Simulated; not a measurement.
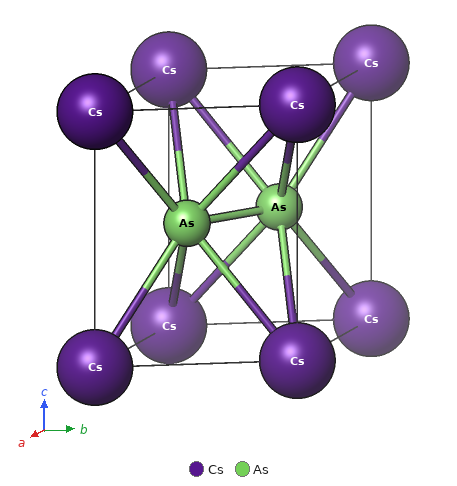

Ball-and-stick representation of a periodic structure, projected slightly off an axis. Lines trace the edges of the conventional unit cell. Cell: a = 4.54 Å, b = 4.54 Å, c = 5.82 Å, α = 90.00°, β = 90.00°, γ = 120.00°.

The structure comes from a structure type filled with these elements by a generator (whether the compound takes this form wasn't checked). Earlier steps of the study may have refined or changed the cell and positions. A calculation with the program used it as input.

> Summary of the structure:

It has the composition CsAs2. Space group: P6/mmm (No. 191). Lattice: primitive hexagonal. Its structure type: AlB₂ type. Content of the cell: 1 Cs, 2 As (Z = 1). Cs is surrounded by twelve As at about 3.9 Å. Each As atom has six Cs and three As (about 3.9 Å to Cs, 2.6 Å to As) around it. With all bonds counted the structure is a three-dimensional framework. Leaving out the bonds to Cs, what remains is As layers parallel to (001).

Method used: DFT PBE, scalar-relativistic, plane waves, PAW. It ran with a kinetic-energy cutoff of 420 eV, a 12×12×8 mesh of k-points, Gaussian smearing of 0.1 eV, no spin polarisation.

> Predict the gap.

A metal: bands cross the Fermi level.

> List the Bader charges.

Cs +0.71 e; As -0.36 e.

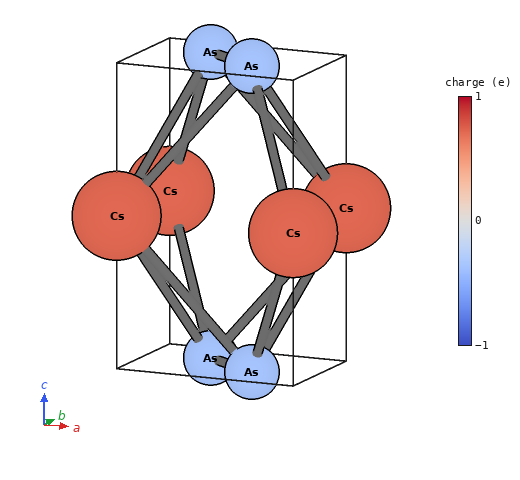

The atoms coloured by those charges. The run's cell of 3 atoms is drawn, so axes and origin can differ from the first picture.

> Does this geometry sit at a stationary point of the energy?

Yes. All forces vanish to within 0.01 eV/Å. The pressure is 0.0 GPa, close to zero.

Cost: the PBE single point behind this (3 atoms in its input) took 1.9 min of wall time on one thread of Arm Neoverse N1, with a peak memory of 0.67 GiB. The command was `dft run input.yaml --threads 1 --pin off --max-ram 2048MiB --backend cpu --events-out ev --progress --plain --runs-dir out`. The host was shared, and the program was a development build.
